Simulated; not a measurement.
Single-point calculation, with input and output: ZnSe

System: ZnSe (F-43m, 2 atoms in the cell).
Method: DFT, PBEsol, plane waves, PAW, no spin polarisation.

The structure derives from a Materials Project entry. Some settings of this run were made unusual or wrong on purpose. Figures and captions count atoms from 1; the log counts them from 0 in places.

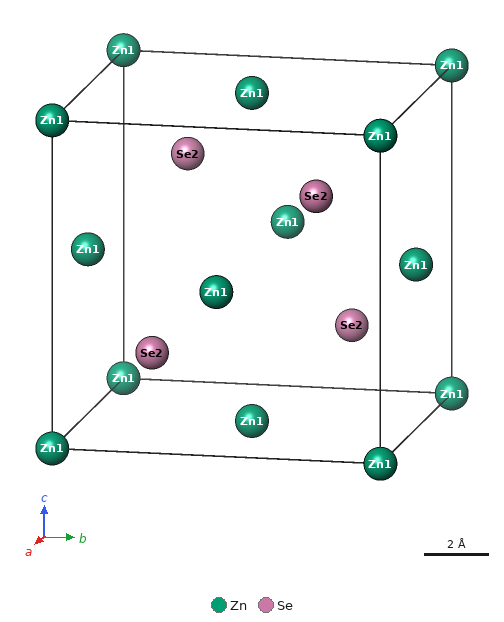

The input geometry (ball-and-stick view of the cell 4 times as large as that of the calculation, set on its symmetry axes, seen slightly off an axis; atoms are numbered from 1 in the order of the input).

Input:
```yaml
crystal:
  lattice:
    - [0.0, 5.32264732, 5.32264732]
    - [5.32264732, 0.0, 5.32264732]
    - [5.32264732, 5.32264732, 0.0]
  atoms:
    - { symbol: Zn, position: [0.0, 0.0, 0.0] }
    - { symbol: Se, position: [0.25, 0.25, 0.25] }
basis:
  ecutwfc: 420
kpoints:
  mp_grid: { grid: [8, 8, 8] }
hamiltonian:
  xc: pbesol
scf:
  occupations: { method: gaussian, width: 0.02 }
  max_iter: 60
output:
  forces: true
  eigenvalues: true
  stress: true
```

Hardware: 4 threads of Arm Neoverse V2, 24 GiB of memory available, shared host.

Launch command:
```bash
dft run input.yaml --threads 4 --pin off --max-ram 10240MiB --backend cpu --events-out ev --progress --plain --runs-dir out
```

What the program printed:
```
Engine: dft, aarch64-unknown-linux-gnu
Pseudopotentials: kind: paw
Pseudopotential: Zn, paw, valence charge 12, recommended cutoff 420 eV (normal), Zn.paw
Pseudopotential: Se, paw, valence charge 16, recommended cutoff 420 eV (normal), Se.paw
Functional definition: PBEsol
  exchange = pbesol_x
  correlation = pbesol_c
Crystal: 2 atoms, lattice volume = 301.587 Å³
Basis set: ecut = 420 eV, 5961 PW (Γ), exchange–correlation on 108×108×108 points (8 copies of the dense FFT grid, shifted against one another)
Bands: 18, of which v1, the nominal top of the filled ones, is band 14 counted from 1 (13 counted from 0)
Symmetry: 24 space group operations
Space group: F-43m (ITA 216), of the structure as read, at distance tolerance 6.7e-5 Å
k-points: 29 of 512 (time reversal used)
Non-local potential: Zn, projectors of the file, l = 0: 2, l = 1: 2, l = 2: 3, l = 3: 1
Non-local potential: Se, projectors of the file, l = 0: 2, l = 1: 2, l = 2: 3, l = 3: 1
PAW form: soft (Blöchl's): semilocal exchange-correlation on the pseudo side does not see the compensation charge
PAW frozen core: Zn, regenerated for the run's functional, and the local potential with it (the file was generated under x = pbe(κ = 0.804, μ = 0.2195149727645171), c = pbe(β = 0.06672455060314922))
PAW frozen core: Se, regenerated for the run's functional, and the local potential with it (the file was generated under x = pbe(κ = 0.804, μ = 0.2195149727645171), c = pbe(β = 0.06672455060314922))
PAW one-centre angular grid: Zn, 590 points (default); XC on 64 Gauss nodes
PAW one-centre angular grid: Se, 590 points (default); XC on 64 Gauss nodes
Initial density: superposition of atomic densities (neutral atoms: chi_scale 0, normalization atom), corrected by the library's trained network
Initial wavefunctions: pseudopotential atomic-orbital guess
Functional: x = pbesol(κ = 0.804, μ = 0.12345679012345678), c = pbesol(β = 0.046)
SCF iter   1: F=—  HF=-8700.125755 eV  |F-HF|=—  |Δ(HF+E_count)|=         —  Δρ=1.61e-3  dr2=4.04e-2  ethr=1.77e-3  ⟨swp⟩=6.1  Hψ=2590  notcnv=0
preconditioner: auto → LDOS  [metal: Δε(μ)=0.010 eV  Ē_g=7.557 eV  σ=0.020 eV  W_gap=0.26  n_scr=26 (ndim 8)  ℏωp=9.1 eV  f_vac=0.611  D(μ)=6.85/eV (n_scr^D=50)  β→1.0]
SCF iter   2: F=—  HF=-8700.148387 eV  |F-HF|=—  |Δ(HF+E_count)|=   2.26e-2  Δρ=2.87e-3  dr2=8.58e-2  ethr=1.44e-4  ⟨swp⟩=3.0  Hψ=1189  notcnv=0
SCF iter   3: F=—  HF=-8700.130094 eV  |F-HF|=—  |Δ(HF+E_count)|=   1.83e-2  Δρ=1.07e-3  dr2=3.34e-3  ethr=1.44e-4  ⟨swp⟩=2.2  Hψ=879  notcnv=0
SCF iter   4: F=—  HF=-8700.128948 eV  |F-HF|=—  |Δ(HF+E_count)|=   1.15e-3  Δρ=4.37e-4  dr2=1.73e-3  ethr=1.19e-5  ⟨swp⟩=2.0  Hψ=1062  notcnv=0
SCF iter   5: F=—  HF=-8700.128676 eV  |F-HF|=—  |Δ(HF+E_count)|=   2.72e-4  Δρ=1.85e-4  dr2=4.92e-4  ethr=6.19e-6  ⟨swp⟩=2.6  Hψ=867  notcnv=0
SCF iter   6: F=—  HF=-8700.128645 eV  |F-HF|=—  |Δ(HF+E_count)|=   3.16e-5  Δρ=2.91e-5  dr2=1.06e-5  ethr=1.76e-6  ⟨swp⟩=2.0  Hψ=581  notcnv=0
SCF iter   7: F=—  HF=-8700.128635 eV  |F-HF|=—  |Δ(HF+E_count)|=   9.42e-6  Δρ=1.21e-5  dr2=7.67e-7  ethr=3.78e-8  ⟨swp⟩=2.0  Hψ=931  notcnv=0
SCF iter   8: F=—  HF=-8700.128635 eV  |F-HF|=—  |Δ(HF+E_count)|=   1.56e-7  Δρ=1.04e-5  dr2=1.16e-6  ethr=2.74e-9  ⟨swp⟩=2.0  Hψ=931  notcnv=0
SCF iter   9: F=-8700.128635 eV  HF=-8700.128635 eV  |F-HF|=1.24e-8  |Δ(HF+E_count)|=   1.84e-7  Δρ=1.43e-6  dr2=1.70e-8  ethr=3.57e-10  ⟨swp⟩=3.0  Hψ=1833  notcnv=0
SCF 1 converged in 9 iterations: F = -8700.128635 eV  dr2 = 1.70e-8
  greatest PAW one-centre occupation: 1.000 electrons in one spin orbital (limit 2), on the Se atom at site 1 (counted from 0), in its partial waves of l = 2
SCF converged after 9 iterations
Free energy (F): -8700.128635 eV
Harris-Foulkes:  -8700.128635 eV  (|F-HF|=1.24e-8)
Internal energy: -8700.127060 eV  (E = F + TS)
E sigma→0 (E₀):  -8700.127847 eV
Entropy (-TS):   -0.001576 eV (-0.788 meV/atom)
Fermi energy:    -4.084132 eV
--- Per-component energies (eV) ---
  E_band       = -654.506394
  E_kinetic    = 243.377397
  E_local      = -6657.774563  (includes V_loc(G=0)·N_el)
  E_nonlocal   = 23.849796
  E_hartree    = 3027.947509
  E_xc         = -231.182893
  E_vxc        = -139.724692  (∫ρ·V_xc dr)
  E_paw        = -3659.507642  (= ΣΔE_a)
  E_vpaw       = -180.136457  (= ΣTr[D̂ρ^β])
  E_aug_tail   = -0.000961  (compensation charges beyond the density's cutoff)
  E_ewald      = -1448.641507
  E_core_change = 1.805805  (= ΣΔE_core)
  E_smearing   = -0.001576  (= −TS)
  E_closure    = 0.000000  (closes the sum)
  Σ components = -8700.128635   (vs F -8700.128635, Δ=0.00e0)
--- Forces (eV/Å), atoms counted from 1 ---
  atom   1  Zn     0.00000000    -0.00000000    -0.00000000
  atom   2  Se    -0.00000000     0.00000000    -0.00000000
  max |Σ_I F_I| component: 6.94e-18 eV/Å
--- Stress (GPa, compression-positive) ---
       -0.575439       0.000000      -0.000000
        0.000000      -0.575439       0.000000
       -0.000000       0.000000      -0.575439
  P = ⅓ Tr σ = -0.5754 GPa (-5.754 kbar)
--- Band table (eV; the first three rows and the last of 29) ---
  k-point 0: bands = ["-50.5411", "-50.5411", "-50.5410", "-50.5410", "-50.5410", "-14.7741", "-9.3266", "-9.3266", "-9.3266", "-9.3266", "-9.3266", "-4.8212", "-4.1053", "-4.1053", "-4.1053", "0.6078", "0.6078", "0.6078"]
  k-point 1: bands = ["-50.5411", "-50.5411", "-50.5410", "-50.5410", "-50.5410", "-14.7740", "-9.3266", "-9.3266", "-9.3266", "-9.3266", "-9.3266", "-4.8341", "-4.1066", "-4.1066", "-4.0881", "0.4586", "0.6120", "0.6120"]
  k-point 2: bands = ["-50.5411", "-50.5411", "-50.5410", "-50.5410", "-50.5410", "-14.7739", "-9.3266", "-9.3266", "-9.3265", "-9.3265", "-9.3265", "-4.8626", "-4.1099", "-4.1099", "-4.0495", "0.2703", "0.6209", "0.6209"]
  k-point 28: bands = ["-50.5411", "-50.5411", "-50.5410", "-50.5410", "-50.5410", "-14.7735", "-9.3266", "-9.3266", "-9.3265", "-9.3264", "-9.3263", "-4.9168", "-4.1380", "-4.1290", "-3.9403", "0.2607", "0.3800", "0.6161"]
```

Outcome:

- outcome: converged
- space group (tolerance 0.01 Å): F-43m (216)
- electrons treated: 28
- free energy: −8700.1286 eV
- Fermi energy: −4.084 eV
- gap on the k-point mesh: none (metallic)
- pressure: −0.58 GPa
- largest force (length of the vector): under 0.001 eV/Å
- wall time: 3.5 s (CPU time 13 s)
- peak memory: 0.59 GiB

What went wrong:

A setting was made wrong on purpose: a lattice typed in bohr (`crystal.lattice`). Numbers in bohr are read as ångström, so the cell is 1.89 times too large and the atoms hardly bond. The program still converged, but the numbers can't be taken as results for the intended system.
